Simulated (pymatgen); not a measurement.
# The Debye–Waller factor in a powder pattern: CuI

Marshite (CuI), cubic, space group F4̄3m (No. 216), a = 6.063 Å. The lines were computed for Cu Kα radiation (1.5418 Å) by kinematic theory, once with the atoms at rest and then with B factors that average 0.94 Å², 1.88 Å² and 3.76 Å². Each pattern is scaled to its strongest line; the right panel compares each line with its height for atoms at rest, relative to the line at the lowest angle.

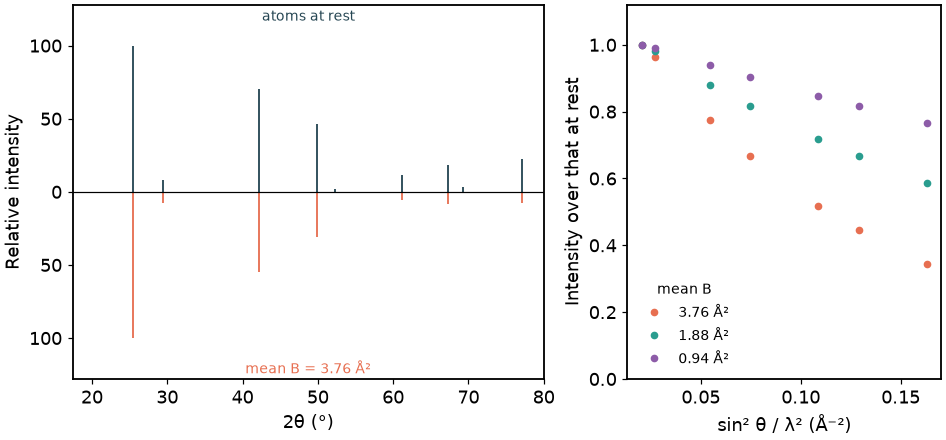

Thermal motion leaves every line where it is and weakens it by exp(−2B sin² θ/λ²), the more the higher the angle. (422) at 77.06°, the line at the highest angle that all runs share, keeps 34 % of its intensity when B averages 3.76 Å², measured against (111) at 25.45°. The formula with that mean B gives 34 %.

Run times and hardware (pymatgen, X-ray powder pattern, CuI): 4 runs, 1.4 s each, on 1 thread of Arm Neoverse V1, shared host.
